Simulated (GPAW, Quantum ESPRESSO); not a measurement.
# The Mo L₃ absorption edge of MoS₂ beside the emission into the same level

MoS₂ in the hexagonal space group P6₃/mmc; a = 3.169 Å and c = 12.324 Å. The nearest neighbours of the Mo atom in question are six S at 2.41 Å. The Mo L₃ edge was computed with LDA in GPAW, from dipole transitions into the empty bands. The core level stays filled, so the final states are those of the ground state. The lines are broadened by a Gaussian of 1.78 eV full width that widens to 3.5 eV at 25 eV.

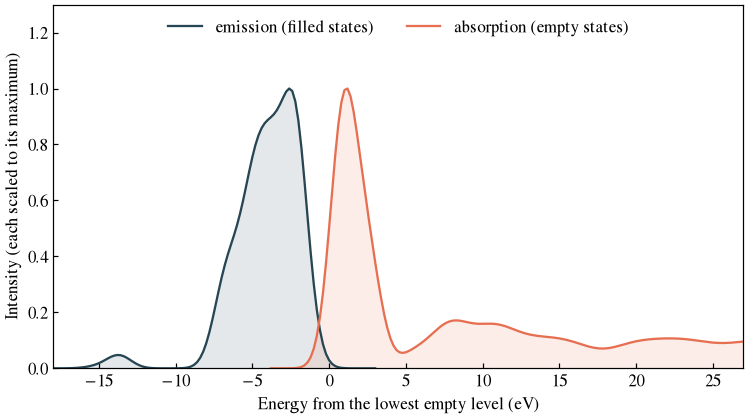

The emission is strongest 2.6 eV below the lowest empty level, the absorption 1.1 eV above it. Between them lies the band gap, 0.9 eV on the mesh used (too small, as usual with LDA). Both parts show the d and s character at the Mo atom: emission that of the filled bands, absorption that of the empty ones. Such bands belong to the neighbours as well. The L₂ edge, which follows at higher energy, isn't included. The missing core hole would change the absorption, in the first few eV most of all.

Wall times of the underlying runs (LDA, MoS2, 6 atoms), all on 4 MPI ranks of Arm Neoverse V1, shared host:

| program | run | k-mesh | cutoff | spectrum's k-mesh | empty bands | wall time |
| --- | --- | --- | --- | --- | --- | --- |
| Quantum ESPRESSO's pw.x | SCF | 10×10×3 | 51 Ry | – | – | 26 s |
| GPAW | core-level spectrum | 9×9×2 | 500 eV | 8×8×2 | 77 | – |

[This study's Quantum ESPRESSO runs used version 7.5.]
